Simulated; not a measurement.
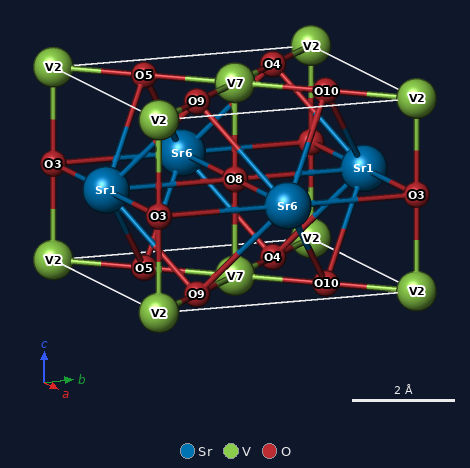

The structure as given in the input (ball-and-stick view of the cell of the calculation, seen slightly off an axis; atoms are numbered from 1 in the order of the input).

# Single-point calculation, with input and output: SrVO3 (part 1 of 2)

SrVO3 (10 atoms in the cell), computed with DFT PBE+U, scalar-relativistic, plane waves, PAW, Ueff = 3.25 eV on V d, spin-polarised.

The structure derives from an entry of the Crystallography Open Database. Figures and captions count atoms from 1; the log counts them from 0 in places.

**Input file**
```yaml
crystal:
  lattice:
    - [0.0, 3.8930169867, 3.8930169867]
    - [0.0, -3.8930169867, 3.8930169867]
    - [3.8930169867, 0.0, 0.0]
  atoms:
    - { symbol: Sr, position: [0.5, 0.0, 0.5] }
    - { symbol: V, position: [0.0, 0.0, 0.0], spin: 1.0 }
    - { symbol: O, position: [0.0, 0.0, 0.5] }
    - { symbol: O, position: [0.25, -0.25, 0.0] }
    - { symbol: O, position: [0.25, 0.25, 0.0] }
    - { symbol: Sr, position: [1.0, 0.5, 0.5] }
    - { symbol: V, position: [0.5, 0.5, 0.0], spin: -1.0 }
    - { symbol: O, position: [0.5, 0.5, 0.5] }
    - { symbol: O, position: [0.75, 0.25, 0.0] }
    - { symbol: O, position: [0.75, 0.75, 0.0] }
basis:
  ecutwfc: 420
  ecutrho_ratio: 4
kpoints:
  mp_grid: { grid: [4, 4, 6] }
hamiltonian:
  xc: pbe
  hubbard: { sites: [{ species: V, l: d, u_eff: 3.25 }] }
scf:
  occupations: { method: gaussian, width: 0.05 }
  lower_state_search: "off"
output:
  forces: true
  stress: true
  eigenvalues: true
  populations: true
  hubbard: { sites: [{ species: V, l: d }] }
magnetization:
  spin_polarized: true
checkpoint:
  read: start.run
  write: ck
  compress: false
  write_wavefunctions: false
  write_every: 100000
```

Launched with:
```bash
dft run input.yaml --threads 4 --pin off --max-ram 10240MiB --backend cpu --events-out ev --progress --plain --runs-dir out
```

**What the program printed**
```
checkpoint.read: the saved state is not known to keep all of this run's symmetry; the run is made under 2 of its 16 symmetry operations, on 52 k-points of its mesh in the place of 24
Sr: projections on atomic orbitals take those of the free atom [Ar 3d10] 4s2 4p6 5s2, of charge +0.00 (hamiltonian.pseudopotentials.projection_atoms); the dataset's partial waves leave at most 2.8e-6 of an orbital's norm unspanned inside its sphere
V: projections on atomic orbitals take those of the free atom [Ne] 3s2 3p6 3d3 4s2, of charge +0.00 (hamiltonian.pseudopotentials.projection_atoms); the dataset's partial waves leave at most 5.8e-7 of an orbital's norm unspanned inside its sphere
O: projections on atomic orbitals take those of the free atom [He] 2s2 2p4, of charge +0.00 (hamiltonian.pseudopotentials.projection_atoms); the dataset's partial waves leave at most 1.9e-8 of an orbital's norm unspanned inside its sphere
Engine: dft, x86_64-unknown-linux-gnu
Pseudopotentials: kind: paw
Pseudopotential: Sr, paw, valence charge 10, recommended cutoff 420 eV (normal), Sr.paw
Pseudopotential: V, paw, valence charge 13, recommended cutoff 420 eV (normal), V.paw
Pseudopotential: O, paw, valence charge 6, recommended cutoff 420 eV (normal), O.paw
Functional definition: PBE
  parameter kappa = 0.804
  parameter beta = 0.06672455060314922
  exchange = pbe_x(kappa = kappa, mu = beta*pi^2/3)
  correlation = pbe_c(beta = beta)
Crystal: 10 atoms, lattice volume = 118.002 Å³
Basis set: ecut = 420 eV, 2321 PW (Γ), exchange–correlation on 80×80×54 points (8 copies of the dense FFT grid, shifted against one another)
Bands: 52, of which v1, the nominal top of the filled ones, is band 41 counted from 1 (40 counted from 0)
Symmetry: 2 space group operations
k-points: 52 of 96
Non-local potential: Sr, projectors of the file, l = 0: 3, l = 1: 2, l = 2: 2
Non-local potential: V, projectors of the file, l = 0: 3, l = 1: 2, l = 2: 3, l = 3: 1
Non-local potential: O, projectors of the file, l = 0: 2, l = 1: 2, l = 2: 1
PAW form: soft (Blöchl's): semilocal exchange-correlation on the pseudo side does not see the compensation charge
PAW one-centre angular grid: Sr, 110 points (default); XC on 64 Gauss nodes
PAW one-centre angular grid: V, 590 points (default); XC on 64 Gauss nodes
PAW one-centre angular grid: O, 110 points (default); XC on 64 Gauss nodes
Initial density: read from a saved state, or passed on in memory by an earlier SCF of this step, an earlier step, the calling program or the single point that the run made first
Stability of the state it starts from, as read at its close in the collinear treatment: could not be told (lowest Ritz value 0.030 of the free energy's curvature over one without interaction, by its minimisation under the symmetry group of the SCF that read it); nothing settles its magnetic order
Starting moments: Σ|m| = 2 μB on 2 of 10 sites; this step starts from the density that it was given
Initial wavefunctions: pseudopotential atomic-orbital guess
Functional: x = pbe(κ = 0.804, μ = 0.2195149727645171), c = pbe(β = 0.06672455060314922)
iter 1 solved again at ethr=1.82e-6 eV; its pass at ethr=3.10e-3 eV (dr2=1.49e-3 eV) is discarded
SCF iter   1: F=—  HF=-16324.045102 eV  |F-HF|=—  |Δ(HF+E_count)|=         —  Δρ=3.17e-4 (↑3.17e-4 ↓3.17e-4)  dr2=4.09e-4  dr2_m=5.61e-6  M=-0.000 μB ∫|m|=2.130 μB  β_m=0.30  ethr=1.82e-6  ⟨swp⟩=3.2  Hψ=36766  notcnv=0
preconditioner: auto → Resta (q_TF=auto, 2.568 Å⁻¹)  ε∞=6.1  [insulator: Δε(μ)=0.280 eV  Ē_g=11.969 eV  σ=0.050 eV  W_gap=1.00  n_scr=38 (ndim 8)  ℏωp=26.9 eV  f_vac=0.000  D(μ)=0.00/eV (n_scr^D=0)  ε∞_Penn≈6.1]
spin=Collinear: Resta preconditioning applied to the charge; magnetization (m = ρ↑ − ρ↓) channel mixes plain (no charge-response kernel on spin).
SCF iter   2: F=—  HF=-16324.045052 eV  |F-HF|=—  |Δ(HF+E_count)|=   4.97e-5  Δρ=1.34e-4 (↑1.34e-4 ↓1.34e-4)  dr2=2.11e-5  dr2_m=2.81e-6  M=-0.000 μB ∫|m|=2.130 μB  β_m=0.33  ethr=4.99e-7  ⟨swp⟩=2.2  Hψ=7416  notcnv=0
SCF iter   3: F=—  HF=-16324.045051 eV  |F-HF|=—  |Δ(HF+E_count)|=   1.81e-6  Δρ=9.52e-5 (↑9.52e-5 ↓9.52e-5)  dr2=9.41e-6  dr2_m=1.86e-6  M=-0.000 μB ∫|m|=2.130 μB  β_m=0.63  ethr=2.57e-8  ⟨swp⟩=1.9  Hψ=7310  notcnv=0
SCF iter   4: F=—  HF=-16324.045060 eV  |F-HF|=—  |Δ(HF+E_count)|=   9.81e-6  Δρ=4.43e-5 (↑4.40e-5 ↓4.43e-5)  dr2=5.84e-6  dr2_m=4.29e-7  M=-0.000 μB ∫|m|=2.131 μB  β_m=0.63  ethr=1.15e-8  ⟨swp⟩=2.0  Hψ=9396  notcnv=0
SCF iter   5: F=—  HF=-16324.045062 eV  |F-HF|=—  |Δ(HF+E_count)|=   1.17e-6  Δρ=2.71e-5 (↑2.68e-5 ↓2.71e-5)  dr2=1.03e-6  dr2_m=3.70e-7  M=-0.000 μB ∫|m|=2.131 μB  β_m=0.82  ethr=7.12e-9  ⟨swp⟩=2.0  Hψ=7259  notcnv=0
SCF iter   6: F=—  HF=-16324.045066 eV  |F-HF|=—  |Δ(HF+E_count)|=   4.04e-6  Δρ=2.65e-5 (↑2.62e-5 ↓2.65e-5)  dr2=1.27e-6  dr2_m=2.85e-7  M=-0.000 μB ∫|m|=2.131 μB  β_m=0.37  ethr=1.25e-9  ⟨swp⟩=2.0  Hψ=9668  notcnv=0
SCF iter   7: F=—  HF=-16324.045070 eV  |F-HF|=—  |Δ(HF+E_count)|=   4.24e-6  Δρ=1.96e-5 (↑1.94e-5 ↓1.96e-5)  dr2=3.25e-7  dr2_m=2.21e-7  M=-0.000 μB ∫|m|=2.131 μB  β_m=0.16  ethr=1.25e-9  ⟨swp⟩=2.0  Hψ=9672  notcnv=0
SCF iter   8: F=—  HF=-16324.045073 eV  |F-HF|=—  |Δ(HF+E_count)|=   3.67e-6  Δρ=1.70e-5 (↑1.69e-5 ↓1.70e-5)  dr2=2.44e-7  dr2_m=1.66e-7  M=-0.000 μB ∫|m|=2.131 μB  β_m=0.43  ethr=1.22e-10  ⟨swp⟩=7.8  Hψ=24005  notcnv=0
SCF iter   9: F=—  HF=-16324.045081 eV  |F-HF|=—  |Δ(HF+E_count)|=   7.99e-6  Δρ=1.24e-5 (↑1.24e-5 ↓1.24e-5)  dr2=1.37e-7  dr2_m=8.66e-8  M=0.000 μB ∫|m|=2.131 μB  β_m=0.89  ethr=2.97e-10  ⟨swp⟩=3.0  Hψ=11651  notcnv=0
SCF iter  10: F=—  HF=-16324.045084 eV  |F-HF|=—  |Δ(HF+E_count)|=   2.87e-6  Δρ=1.14e-5 (↑1.12e-5 ↓1.14e-5)  dr2=1.23e-7  dr2_m=7.31e-8  M=-0.000 μB ∫|m|=2.131 μB  β_m=0.95  ethr=1.22e-10  ⟨swp⟩=6.9  Hψ=24586  notcnv=0
SCF iter  11: F=—  HF=-16324.045085 eV  |F-HF|=—  |Δ(HF+E_count)|=   8.49e-7  Δρ=1.12e-5 (↑1.12e-5 ↓1.07e-5)  dr2=1.82e-7  dr2_m=5.99e-8  M=0.000 μB ∫|m|=2.131 μB  β_m=0.85  ethr=1.51e-10  ⟨swp⟩=2.0  Hψ=9672  notcnv=0
SCF iter  12: F=—  HF=-16324.045088 eV  |F-HF|=—  |Δ(HF+E_count)|=   2.90e-6  Δρ=9.84e-6 (↑9.12e-6 ↓9.84e-6)  dr2=2.44e-7  dr2_m=3.32e-8  M=-0.000 μB ∫|m|=2.131 μB  β_m=0.57  ethr=1.51e-10  ⟨swp⟩=3.0  Hψ=11021  notcnv=0
SCF iter  13: F=—  HF=-16324.045090 eV  |F-HF|=—  |Δ(HF+E_count)|=   1.81e-6  Δρ=6.79e-6 (↑6.79e-6 ↓5.97e-6)  dr2=1.27e-7  dr2_m=1.22e-8  M=0.000 μB ∫|m|=2.132 μB  β_m=0.87  ethr=1.51e-10  ⟨swp⟩=3.0  Hψ=11013  notcnv=0
SCF iter  14: F=—  HF=-16324.045091 eV  |F-HF|=—  |Δ(HF+E_count)|=   8.45e-7  Δρ=6.03e-6 (↑4.78e-6 ↓6.03e-6)  dr2=1.26e-7  dr2_m=2.34e-9  M=-0.000 μB ∫|m|=2.132 μB  β_m=0.79  ethr=1.22e-10  ⟨swp⟩=7.0  Hψ=24273  notcnv=0
SCF iter  15: F=-16324.045091 eV  HF=-16324.045091 eV  |F-HF|=6.20e-10  |Δ(HF+E_count)|=   1.08e-8  Δρ=1.59e-6 (↑1.59e-6 ↓1.51e-6)  dr2=1.02e-8  dr2_m=6.19e-10  M=0.000 μB ∫|m|=2.132 μB  ethr=1.22e-10  ⟨swp⟩=2.4  Hψ=19699  notcnv=0
SCF 1 converged in 15 iterations: F = -16324.045091 eV  dr2 = 1.02e-8
  greatest PAW one-centre occupation: 1.000 electrons in one spin orbital (limit 2), on the V atom at site 1 (counted from 0), in its partial waves of l = 0
```

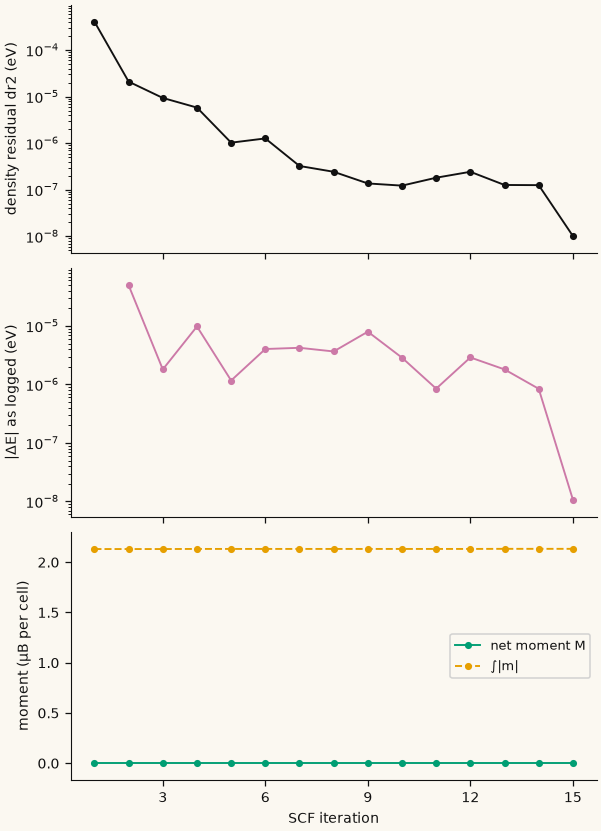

Convergence of the self-consistent field: density residual dr2, size of the energy change and magnetic moment against the SCF iteration. The residual falls almost steadily, with no more than small rises. The net moment stays at 0.0 μB per cell.

```
WARN: this result may not be the lowest state: it starts from a saved state, and a run that led to that state saw a lower one. See that run's warnings
SCF converged after 15 iterations
Magnetization: 0.0000 μB (41.0000 up, 41.0000 down)
Absolute magnetization: 2.1324 μB (∫|ρ↑−ρ↓|, with the PAW one-centre terms)
Spin contamination: 1.0058 ħ² per cell (⟨S²⟩ above its minimum at these occupations)
Per-site moments (μB) at R_I (Å): [(0.0003465130585015718, 1.1355212181101209), (0.7720769698855203, 0.802934753506875), (-0.015401270436276511, 0.802934753506875), (0.014335693905253846, 0.8029347535068749), (-0.014334575438107677, 0.802934753506875), (-0.0003465441607401312, 1.1355212181101209), (-0.7720765231390024, 0.8029347535068748), (0.015398744638432856, 0.802934753506875), (0.01433569390525379, 0.8029347535068749), (-0.01433457543810762, 0.8029347535068748)]
Free energy (F): -16324.045091 eV
Harris-Foulkes:  -16324.045091 eV  (|F-HF|=6.20e-10)
Internal energy: -16324.045091 eV  (E = F + TS)
E sigma→0 (E₀):  -16324.045091 eV
Entropy (-TS):   -0.000000 eV (-0.000 meV/atom)
Fermi energy:    11.090839 eV
--- Per-component energies (eV) ---
  E_band       = -492.837823
  E_kinetic    = 2214.790343
  E_local      = -5383.376575  (includes V_loc(G=0)·N_el)
  E_nonlocal   = 589.699197
  E_hartree    = 1994.389247
  E_xc         = -1055.040794
  E_vxc        = -1226.105946  (∫ρ·V_xc dr)
  E_hubbard    = 5.448832  (on-site DFT+U / exact-exchange correction)
  E_vhub       = 0.458277  (the Hubbard potential's part of the band-sum identity)
  E_paw        = -8555.100510  (= ΣΔE_a)
  E_vpaw       = -677.100073  (= ΣTr[D̂ρ^β])
  E_aug_tail   = 0.015498  (compensation charges beyond the density's cutoff)
  E_ewald      = -6134.870329
  E_smearing   = -0.000000  (= −TS)
  E_closure    = -0.000000  (closes the sum)
  Σ components = -16324.045091   (vs F -16324.045091, Δ=0.00e0)
--- Forces (eV/Å), atoms counted from 1 ---
  atom   1  Sr     0.00000000     0.00000000     0.00000000
  atom   2  V      0.00000000     0.00000000     0.00000000
  atom   3  O      0.00000000     0.00000000     0.00000000
  atom   4  O      0.12010707     0.55574827    -0.00131562
  atom   5  O     -0.12010740     0.00131399    -0.55574079
  atom   6  Sr     0.00000000     0.00000000     0.00000000
  atom   7  V      0.00000000     0.00000000     0.00000000
  atom   8  O      0.00000000     0.00000000     0.00000000
  atom   9  O     -0.12010707    -0.55574827     0.00131562
  atom  10  O      0.12010740    -0.00131399     0.55574079
  max |Σ_I F_I| component: 2.15e-17 eV/Å
```

Time and hardware: a run of the PBE+U single point behind this (10 atoms in its input) needed 20 s on 4 threads of Arm Neoverse V1, with a peak memory of 0.94 GiB. The host was shared with other jobs. The program was a development build.
